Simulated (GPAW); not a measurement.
# MnB: which magnetic order is lowest

Wanted: the moments of MnB and the energy of each order that was tried.

Main program and level: GPAW 26.7.0; PBE; plane waves with GPAW's PAW setups, scalar-relativistic.

## Step 1: The structure

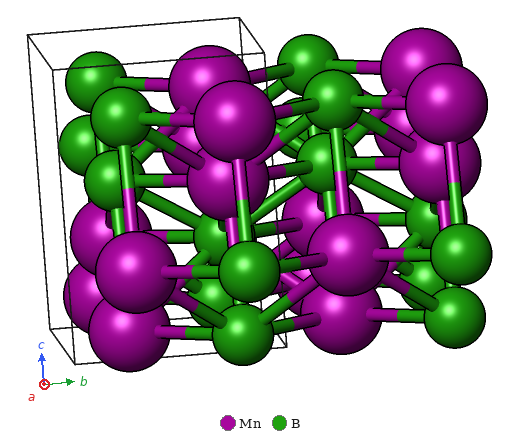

Start, viewed slightly off an axis; manganese purple, boron green. 2×2×1 cells are drawn.

Structure file:

```cif
data_structure
_symmetry_space_group_name_H-M 'P 1'
_symmetry_Int_Tables_number 1
_cell_length_a 5.5632
_cell_length_b 2.9769
_cell_length_c 4.1472
_cell_angle_alpha 90.000
_cell_angle_beta 90.000
_cell_angle_gamma 90.000
_cell_volume 68.68
loop_
_atom_site_label
_atom_site_type_symbol
_atom_site_fract_x
_atom_site_fract_y
_atom_site_fract_z
_atom_site_occupancy
Mn1 Mn 0.17588 0.25000 0.12083 1
Mn2 Mn 0.32412 0.75000 0.62083 1
Mn3 Mn 0.67588 0.25000 0.37917 1
Mn4 Mn 0.82412 0.75000 0.87917 1
B5 B 0.03410 0.25000 0.61280 1
B6 B 0.46590 0.75000 0.11280 1
B7 B 0.53410 0.25000 0.88720 1
B8 B 0.96590 0.75000 0.38720 1
```

## Step 2: Run 1 (ferro ++++)

Parallel moments need no larger cell; this start tests for a ferromagnetic state only.

order1.py

```python
import json
import numpy as np
from ase import Atoms
from ase.parallel import paropen, parprint
from gpaw import GPAW

atoms = Atoms(['Mn', 'Mn', 'Mn', 'Mn', 'B', 'B', 'B', 'B'],
    cell=[[5.563182, 0.0, 0.0],
         [0.0, 2.97685, 0.0],
         [0.0, 0.0, 4.147243]],
    scaled_positions=[[0.17588, 0.25, 0.12083],
         [0.32412, 0.75, 0.62083],
         [0.67588, 0.25, 0.37917],
         [0.82412, 0.75, 0.87917],
         [0.0341, 0.25, 0.6128],
         [0.4659, 0.75, 0.1128],
         [0.5341, 0.25, 0.8872],
         [0.9659, 0.75, 0.3872]],
    pbc=True,
    magmoms=[3.5, 3.5, 3.5, 3.5, 0.0, 0.0, 0.0, 0.0])
atoms.calc = GPAW(mode={'name': 'pw', 'ecut': 700},
    xc='PBE',
    kpts={'size': (6, 10, 8), 'gamma': True},
    occupations={'name': 'fermi-dirac', 'width': 0.05},
    convergence={'density': 1e-05, 'energy': 1e-05},
    maxiter=200,
    symmetry={'tolerance': 1e-4},
    txt='order1.txt')
e = atoms.get_potential_energy(force_consistent=True)
res = {'free_energy': e, 'energy_sigma0': atoms.get_potential_energy(), 'fermi_energy': atoms.calc.get_fermi_level()}
res['moments'] = atoms.get_magnetic_moments().tolist()
res['total'] = atoms.get_magnetic_moment()
parprint('site moments (muB):', np.round(res['moments'], 3))
parprint(f"total moment: {res['total']:.3f} muB")
parprint(f'free energy: {e:.6f} eV')
atoms.calc.write('order1.gpw')
with paropen('results.json', 'w') as f:
    json.dump(res, f)
```

Launch:

```bash
> OMP_NUM_THREADS=1 mpirun -n 4 gpaw python order1.py > order1.log
```

Numbers of over 12 decimals in the logs are rounded to 6 here.

Log:

```text
site moments (muB): [ 1.956  1.956  1.956  1.956 -0.037 -0.037 -0.037 -0.037]
total moment: 7.555 muB
free energy: -69.473463 eV

--- order1.txt ---
Input parameters:
  mode=PW(ecut=700),
  convergence={'density': 1e-05, 'energy': 1e-05},
  kpts=MonkhorstPack(size=(6, 10, 8), gamma=True),
  maxiter=200,
  occupations=Occupations(name='fermi-dirac', width=0.05),
  symmetry=Symmetry(tolerance=0.0001),
  xc=XC(name='PBE')

Diagonalizing LCAO Hamiltonian
Converting LCAO to pw mode
   .-------------.
  /|          Mn |
 * |   MnB       |
 |B|             |
 | |            B|
 | .-----B-Mn----.
 |/ Mn          /
 *-------------*

Atoms  # Å, Bohr magnetons
|   | symbol |        x |        y |        z |    initial magnetic moments |
|---|--------|----------|----------|----------|-----------------------------|
| 0 |     Mn | 0.978452 | 0.744213 | 0.501111 | ( 0.0000,  0.0000,  3.5000) |
| 1 |     Mn | 1.803139 | 2.232638 | 2.574733 | ( 0.0000,  0.0000,  3.5000) |
| 2 |     Mn | 3.760043 | 0.744213 | 1.572510 | ( 0.0000,  0.0000,  3.5000) |
| 3 |     Mn | 4.584730 | 2.232638 | 3.646132 | ( 0.0000,  0.0000,  3.5000) |
| 4 |      B | 0.189705 | 0.744213 | 2.541431 | ( 0.0000,  0.0000,  0.0000) |
| 5 |      B | 2.591886 | 2.232638 | 0.467809 | ( 0.0000,  0.0000,  0.0000) |
| 6 |      B | 2.971296 | 0.744213 | 3.679434 | ( 0.0000,  0.0000,  0.0000) |
| 7 |      B | 5.373477 | 2.232638 | 1.605812 | ( 0.0000,  0.0000,  0.0000) |

Unit cell  # Å
| periodic |        x |        y |        z |  lengths |    angles |
|----------|----------|----------|----------|----------|-----------|
|      yes | 5.563182 | 0.000000 | 0.000000 | 5.563182 | 90.000000 |
|      yes | 0.000000 | 2.976850 | 0.000000 | 2.976850 | 90.000000 |
|      yes | 0.000000 | 0.000000 | 4.147243 | 4.147243 | 90.000000 |

Number of symmetries: 2

BZ-sampling:
  Number of BZ points: 480
  Number of IBZ points: 244

  Monkhorst-Pack size: [6, 10, 8]
  Monkhorst-Pack shift: [0.083333, 0.05, 0.0625]

K-points  # in reciprocal-cell coordinates
|     |                                coordinates |     weight |
|-----|--------------------------------------------|------------|
|   0 | (  0.00000000,   0.00000000,   0.00000000) | 0.00208333 |
|   1 | (  0.00000000,   0.00000000,   0.12500000) | 0.00416667 |
|   2 | (  0.00000000,   0.00000000,   0.25000000) | 0.00416667 |
|   3 | (  0.00000000,   0.00000000,   0.37500000) | 0.00416667 |
|   4 | (  0.00000000,   0.00000000,   0.50000000) | 0.00208333 |
|   5 | (  0.00000000,   0.10000000,  -0.37500000) | 0.00416667 |
|   6 | (  0.00000000,   0.10000000,  -0.25000000) | 0.00416667 |
|   7 | (  0.00000000,   0.10000000,  -0.12500000) | 0.00416667 |
|   8 | (  0.00000000,   0.10000000,   0.00000000) | 0.00416667 |
|   9 | (  0.00000000,   0.10000000,   0.12500000) | 0.00416667 |
| ... |                                            |            |
| 243 | (  0.50000000,   0.50000000,   0.50000000) | 0.00208333 |

Plane wave coefficients: 2916
Cutoff: 700.0 eV

Spin-components: 2 (collinear spins)
Bands:           56
Projectors:      44
Spin-degeneracy: 1
Datatype:        complex128

Parallelization:
  kpt:    4
  domain: 1
  band:   1

Density:
  Valence electrons: 72.0
  Components: 2
  Grid points: [35 20 27]
  Charge: 0.0  # |e|

Potential:
  Grid points: [35 20 27]

species:
  Mn:
    name:    Manganese
    Z:       25.0
    valence: 15
    core:    10
    charge:  0.0  # [|e|]
    compensation charges:
      type: gauss
      rc: 0.38  # [Å]
      lmax: 2
    cutoffs:
      filter: 2.14  # [Å]
      core: 0.86  # [Å]
    projectors
    | kind |    occ | energy [eV] | rcut [Å] |
    |------|--------|-------------|----------|
    |   3s |  2.000 |     -85.859 |    1.275 |
    |   4s |  2.000 |      -5.106 |    1.275 |
    |   3p |  6.000 |     -54.597 |    1.281 |
    |   4p |  0.000 |      -1.371 |    1.281 |
    |   3d |  5.000 |      -6.771 |    1.138 |
    |    d |        |      20.441 |    1.138 |

    Using partial waves for Mn as LCAO basis

  B:
    name:    Boron
    Z:       5.0
    valence: 3
    core:    2
    charge:  0.0  # [|e|]
    compensation charges:
      type: gauss
      rc: 0.20  # [Å]
      lmax: 2
    cutoffs:
      filter: 1.14  # [Å]
      core: 1.38  # [Å]
    projectors
    | kind |    occ | energy [eV] | rcut [Å] |
    |------|--------|-------------|----------|
    |   2s |  2.000 |      -9.443 |    0.635 |
    |   2p |  1.000 |      -3.606 |    0.635 |
    |    s |        |      17.768 |    0.635 |
    |    p |        |      23.605 |    0.635 |
    |    d |        |       0.000 |    0.635 |

    Using partial waves for B as LCAO basis

Reference energy: -128734.310560  # eV

eigensolver:
  PPCG
  Converge bands: occupied
  niter=2

density mixing:
  MSR1-Mixer
  Pratt-step length: 0.05
  Maximum mixing coefficient: 0.75
  Old densities: 10
  SVD Regularization: 0.005
  Good broyden scale: 1.0
  Trust region scale: 1.0
  Backstep threshold: 4.0
  History deletion threshold: 6.0
  Fourier metric: weight=20.0, sigma=0.015

occupation numbers:
  Fermi-Dirac:
    width: 0.0500  # eV

poisson solver:
  ecut: 5600.0  # eV

xc functional:
  name: PBE with 2 nearest neighbor stencil

convergence criteria:
- Maximum integral of absolute [dens]ity change: 1e-05 electrons / valence electron
- Maximum [total energy] change in last 3 cyles: 1e-05 eV / valence electron
- Maximum integral of absolute [eigenst]ate change: 4e-08 eV^2 / valence electron
maximum number of iterations: 200

SCF iterations
|iter     |      energy | eigst |  dens |  magmom |
|---------|-------------|-------|-------|---------|
|iter:   1|       0s |  -69.892599 | +0.60 |       | +14.0306|
|iter:   2|      38s |  -69.305370 | -1.32 | -0.88 | +13.7633|
|iter:   3|      75s |  -69.194286 | -1.09 | -0.93 | +11.0173|
|iter:   4|     113s |  -69.233447 | -1.93 | -1.24 | +10.1257|
|iter:   5|     151s |  -69.436674 | -2.42 | -1.45 |  +8.1382|
|iter:   6|     188s |  -69.700464 | -2.56 | -2.01 |  +7.6765|
|iter:   7|     225s |  -69.449927 | -2.70 | -1.54 |  +7.4799|
|iter:   8|     263s |  -69.456745 | -3.63 | -2.20 |  +7.4391|
|iter:   9|     301s |  -69.457799 | -4.62 | -2.70 |  +7.5276|
|iter:  10|     339s |  -69.457829 | -5.00 | -3.09 |  +7.5395|
|iter:  11|     376s |  -69.457838c| -5.59 | -3.33 |  +7.5530|
|iter:  12|     415s |  -69.457828c| -6.52 | -4.01 |  +7.5541|
|iter:  13|     453s |  -69.457828c| -7.60c| -4.66 |  +7.5547|
|iter:  14|     471s |  -69.457828c| -8.22c| -5.06c|  +7.5547|

Converged in 14 steps
Energy contributions relative to reference atoms: (reference = -128734.310560)

Energy contributions:
  Kinetic:          23.076012
  Coulomb:         -20.103720
  Zero:              0.836437
  External:          0.000000
  Xc:              -73.250922
  Entropy:          -0.031269
  Spinorbit:         0.000000
  ----------------------------
  Free energy:     -69.473463
  Extrapolated:    -69.457828

dipole moment: (-0.000000, -0.000000, -0.000000)  # |e|*Ang

Total magnetic moment: (0.000000, 0.000000, 7.554747)

Local magnetic moments
|        x |        y |         z |
|----------|----------|-----------|
| 0.000000 | 0.000000 |  1.955871 |  # Mn   0
| 0.000000 | 0.000000 |  1.955906 |  # Mn   1
| 0.000000 | 0.000000 |  1.955906 |  # Mn   2
| 0.000000 | 0.000000 |  1.955871 |  # Mn   3
| 0.000000 | 0.000000 | -0.036510 |  # B    4
| 0.000000 | 0.000000 | -0.036510 |  # B    5
| 0.000000 | 0.000000 | -0.036510 |  # B    6
| 0.000000 | 0.000000 | -0.036510 |  # B    7

Fermi level: 10.821
Eigenvalues  # (at kpt = [0.000, 0.000, 0.000])
| band index |      eig [eV] | occ [0-1] |      eig [eV] | occ [0-1] |
|------------|---------------|-----------|---------------|-----------|
|          0 |       -69.359 |     1.000 |       -67.145 |     1.000 |
|        ... |               |           |               |           |
|         28 |         8.351 |     1.000 |         9.816 |     1.000 |
|         29 |         8.543 |     1.000 |         9.982 |     1.000 |
|         30 |         8.569 |     1.000 |        10.339 |     1.000 |
|         31 |         9.127 |     1.000 |        10.609 |     0.986 |
|         32 |         9.151 |     1.000 |        11.007 |     0.023 |
|         33 |         9.190 |     1.000 |        11.012 |     0.021 |
|         34 |         9.292 |     1.000 |        11.131 |     0.002 |
|         35 |         9.646 |     1.000 |        11.194 |     0.001 |
|         36 |         9.826 |     1.000 |        11.560 |     0.000 |
|         37 |         9.840 |     1.000 |        11.999 |     0.000 |
|         38 |        10.341 |     1.000 |        12.055 |     0.000 |
|         39 |        10.992 |     0.032 |        12.758 |     0.000 |
|         40 |        11.026 |     0.016 |        12.778 |     0.000 |
|         41 |        11.097 |     0.004 |        12.928 |     0.000 |
|         42 |        13.463 |     0.000 |        14.616 |     0.000 |
|        ... |               |           |               |           |
|         55 |        23.900 |     0.000 |        24.235 |     0.000 |

No gap
No difference between direct/indirect transitions
```

Wall time 8.9 min (4 MPI ranks of Arm Neoverse V1, shared host); peak memory 2.4 GiB.

Spin moment in the augmentation sphere by atom:

```tsv
atom	spin moment in the augmentation sphere (μB)
Mn1	1.96
Mn2	1.96
Mn3	1.96
Mn4	1.96
B5	-0.04
B6	-0.04
B7	-0.04
B8	-0.04
```

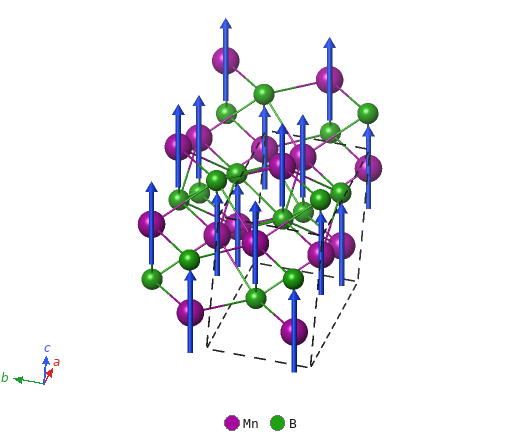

Spin moment in the augmentation sphere as arrows, the longest 1.96 μB. Up and down stand for the sign. Arrows give size and sign along the axis of quantisation, drawn up and down the page. 2×2×1 cells are drawn.

This step gave:

- magnetization: 7.555 μB
- final state: ferromagnetic

After 14 cycles the largest moment stands at 1.96 μB.

## Step 3: Start 2: antiferro +--+

Another pattern of signs weighs the neighbour shells otherwise.

order2.py is the script of step 2 with these lines changed:

```diff
@@ -19,3 +19,3 @@
     pbc=True,
-    magmoms=[3.5, 3.5, 3.5, 3.5, 0.0, 0.0, 0.0, 0.0])
+    magmoms=[3.5, -3.5, -3.5, 3.5, 0.0, 0.0, 0.0, 0.0])
 atoms.calc = GPAW(mode={'name': 'pw', 'ecut': 700},
@@ -27,3 +27,3 @@
     symmetry={'tolerance': 1e-4},
-    txt='order1.txt')
+    txt='order2.txt')
 e = atoms.get_potential_energy(force_consistent=True)
@@ -35,3 +35,3 @@
 parprint(f'free energy: {e:.6f} eV')
-atoms.calc.write('order1.gpw')
+atoms.calc.write('order2.gpw')
 with paropen('results.json', 'w') as f:
```

Launch:

```bash
> OMP_NUM_THREADS=1 mpirun -n 4 gpaw python order2.py > order2.log
```

Log:

```text
site moments (muB): [ 1.364 -1.364 -1.364  1.364 -0.004  0.004  0.004 -0.004]
total moment: -0.002 muB
free energy: -68.802870 eV

--- order2.txt ---
Input parameters:
  mode=PW(ecut=700),
  convergence={'density': 1e-05, 'energy': 1e-05},
  kpts=MonkhorstPack(size=(6, 10, 8), gamma=True),
  maxiter=200,
  occupations=Occupations(name='fermi-dirac', width=0.05),
  symmetry=Symmetry(tolerance=0.0001),
  xc=XC(name='PBE')

Diagonalizing LCAO Hamiltonian
Converting LCAO to pw mode
   .-------------.
  /|          Mn |
 * |   MnB       |
 |B|             |
 | |            B|
 | .-----B-Mn----.
 |/ Mn          /
 *-------------*

Atoms  # Å, Bohr magnetons
|   | symbol |        x |        y |        z |    initial magnetic moments |
|---|--------|----------|----------|----------|-----------------------------|
| 0 |     Mn | 0.978452 | 0.744213 | 0.501111 | ( 0.0000,  0.0000,  3.5000) |
| 1 |     Mn | 1.803139 | 2.232638 | 2.574733 | ( 0.0000,  0.0000, -3.5000) |
| 2 |     Mn | 3.760043 | 0.744213 | 1.572510 | ( 0.0000,  0.0000, -3.5000) |
| 3 |     Mn | 4.584730 | 2.232638 | 3.646132 | ( 0.0000,  0.0000,  3.5000) |
| 4 |      B | 0.189705 | 0.744213 | 2.541431 | ( 0.0000,  0.0000,  0.0000) |
| 5 |      B | 2.591886 | 2.232638 | 0.467809 | ( 0.0000,  0.0000,  0.0000) |
| 6 |      B | 2.971296 | 0.744213 | 3.679434 | ( 0.0000,  0.0000,  0.0000) |
| 7 |      B | 5.373477 | 2.232638 | 1.605812 | ( 0.0000,  0.0000,  0.0000) |

Unit cell  # Å
| periodic |        x |        y |        z |  lengths |    angles |
|----------|----------|----------|----------|----------|-----------|
|      yes | 5.563182 | 0.000000 | 0.000000 | 5.563182 | 90.000000 |
|      yes | 0.000000 | 2.976850 | 0.000000 | 2.976850 | 90.000000 |
|      yes | 0.000000 | 0.000000 | 4.147243 | 4.147243 | 90.000000 |

Number of symmetries: 2

BZ-sampling:
  Number of BZ points: 480
  Number of IBZ points: 244

  Monkhorst-Pack size: [6, 10, 8]
  Monkhorst-Pack shift: [0.083333, 0.05, 0.0625]

Plane wave coefficients: 2916
Cutoff: 700.0 eV

Spin-components: 2 (collinear spins)
Bands:           48
Projectors:      44
Spin-degeneracy: 1
Datatype:        complex128

Parallelization:
  kpt:    4
  domain: 1
  band:   1

Density:
  Valence electrons: 72.0
  Components: 2
  Grid points: [35 20 27]
  Charge: 0.0  # |e|

Potential:
  Grid points: [35 20 27]

[... setups left out ...]
Reference energy: -128734.310560  # eV

eigensolver:
  PPCG
  Converge bands: occupied
  niter=2

density mixing:
  MSR1-Mixer
  Pratt-step length: 0.05
  Maximum mixing coefficient: 0.75
  Old densities: 10
  SVD Regularization: 0.005
  Good broyden scale: 1.0
  Trust region scale: 1.0
  Backstep threshold: 4.0
  History deletion threshold: 6.0
  Fourier metric: weight=20.0, sigma=0.015

occupation numbers:
  Fermi-Dirac:
    width: 0.0500  # eV

poisson solver:
  ecut: 5600.0  # eV

xc functional:
  name: PBE with 2 nearest neighbor stencil

convergence criteria:
- Maximum integral of absolute [dens]ity change: 1e-05 electrons / valence electron
- Maximum [total energy] change in last 3 cyles: 1e-05 eV / valence electron
- Maximum integral of absolute [eigenst]ate change: 4e-08 eV^2 / valence electron
maximum number of iterations: 200

SCF iterations
|iter     |      energy | eigst |  dens |  magmom |
|---------|-------------|-------|-------|---------|
|iter:   1|       0s |  -69.404849 | +0.64 |       |  +0.0000|
|iter:   2|      32s |  -68.600183 | -1.12 | -0.93 |  +0.0000|
|iter:   3|      63s |  -67.970961 | -0.67 | -0.98 |  +0.0000|
|iter:   4|      94s |  -68.352953 | -1.67 | -1.35 |  -0.0000|
|iter:   5|     125s |  -68.653355 | -1.88 | -1.47 |  +0.0012|
|iter:   6|     156s |  -69.518464 | -1.68 | -1.81 |  -0.0234|
|iter:   7|     188s |  -68.746918 | -1.79 | -1.25 |  +0.0004|
|iter:   8|     219s |  -68.765912 | -2.66 | -1.89 |  -0.0019|
|iter:   9|     249s |  -68.772577 | -3.42 | -2.37 |  -0.0029|
|iter:  10|     281s |  -68.772985 | -3.78 | -2.75 |  -0.0037|
|iter:  11|     312s |  -68.773306 | -4.37 | -2.96 |  -0.0037|
|iter:  12|     343s |  -68.773464c| -4.81 | -3.39 |  -0.0036|
|iter:  13|     374s |  -68.773481c| -5.63 | -3.94 |  -0.0033|
|iter:  14|     405s |  -68.773480c| -6.45 | -4.25 |  -0.0029|
|iter:  15|     437s |  -68.773477c| -6.88 | -4.53 |  -0.0025|
|iter:  16|     465s |  -68.773476c| -7.65c| -4.95 |  -0.0022|
|iter:  17|     488s |  -68.773476c| -7.67c| -5.08c|  -0.0018|

Converged in 17 steps
Energy contributions relative to reference atoms: (reference = -128734.310560)

Energy contributions:
  Kinetic:          12.435540
  Coulomb:         -11.856647
  Zero:              0.863018
  External:          0.000000
  Xc:              -70.185993
  Entropy:          -0.058789
  Spinorbit:         0.000000
  ----------------------------
  Free energy:     -68.802870
  Extrapolated:    -68.773476

dipole moment: (-0.000000, -0.000000, -0.000000)  # |e|*Ang

Total magnetic moment: (0.000000, 0.000000, -0.001803)

Local magnetic moments
|        x |        y |         z |
|----------|----------|-----------|
| 0.000000 | 0.000000 |  1.363534 |  # Mn   0
| 0.000000 | 0.000000 | -1.364483 |  # Mn   1
| 0.000000 | 0.000000 | -1.364483 |  # Mn   2
| 0.000000 | 0.000000 |  1.363534 |  # Mn   3
| 0.000000 | 0.000000 | -0.003687 |  # B    4
| 0.000000 | 0.000000 |  0.003708 |  # B    5
| 0.000000 | 0.000000 |  0.003708 |  # B    6
| 0.000000 | 0.000000 | -0.003687 |  # B    7

Fermi level: 10.897
Eigenvalues  # (at kpt = [0.000, 0.000, 0.000])
| band index |      eig [eV] | occ [0-1] |      eig [eV] | occ [0-1] |
|------------|---------------|-----------|---------------|-----------|
|          0 |       -69.151 |     1.000 |       -69.151 |     1.000 |
|        ... |               |           |               |           |
|         29 |         9.086 |     1.000 |         9.086 |     1.000 |
|         30 |         9.124 |     1.000 |         9.123 |     1.000 |
|         31 |         9.755 |     1.000 |         9.754 |     1.000 |
|         32 |         9.867 |     1.000 |         9.866 |     1.000 |
|         33 |         9.958 |     1.000 |         9.958 |     1.000 |
|         34 |        10.226 |     1.000 |        10.225 |     1.000 |
|         35 |        10.280 |     1.000 |        10.280 |     1.000 |
|         36 |        10.621 |     0.996 |        10.621 |     0.996 |
|         37 |        11.069 |     0.032 |        11.068 |     0.032 |
|         38 |        11.069 |     0.031 |        11.068 |     0.032 |
|         39 |        11.890 |     0.000 |        11.890 |     0.000 |
|         40 |        11.945 |     0.000 |        11.944 |     0.000 |
|         41 |        11.953 |     0.000 |        11.953 |     0.000 |
|         42 |        14.008 |     0.000 |        14.008 |     0.000 |
|         43 |        14.437 |     0.000 |        14.437 |     0.000 |
|         44 |        14.589 |     0.000 |        14.589 |     0.000 |
|        ... |               |           |               |           |
|         47 |        16.685 |     0.000 |        16.685 |     0.000 |

No gap
No difference between direct/indirect transitions
```

It took 9.1 min on 4 MPI ranks; peak memory 2.2 GiB.

Spin moment in the augmentation sphere by atom:

```tsv
atom	spin moment in the augmentation sphere (μB)
Mn1	1.36
Mn2	-1.36
Mn3	-1.36
Mn4	1.36
B5	0.00
B6	0.00
B7	0.00
B8	0.00
```

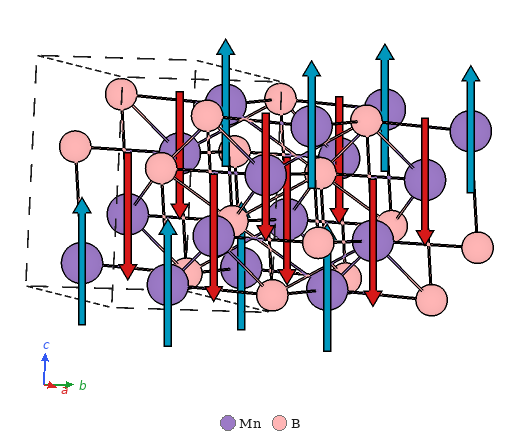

Spin moment in the augmentation sphere as arrows, the longest 1.36 μB. Up and down stand for the sign. Arrows give size and sign along the axis of quantisation, drawn up and down the page. The two directions have two colours. 2×2×1 cells are drawn.

This step gave:

| Item | Value |
| --- | --- |
| magnetization | 0 μB |
| final state | antiferromagnetic |

It lies 168 meV a seeded atom over the first start, and its largest moment is 1.36 μB against 1.96 μB.

[end of part 1 of 2]

[Logs and program files are shortened in this print: banners, set-up blocks, solver, clock and traceback lines can be left out without a mark of their own.]

[Logs are printed without paths, hosts, clocks, repeated set-up lines and the standing remarks that a program may print on its own settings, such as how far it seeks lower states.]

[Hosts, paths, dates, database ids (printed as entryN), source tags and the programs' standing remarks are cut or masked in the printed files.]

[Where a cell is said to come from a database of computed structures, the database is the Materials Project.]
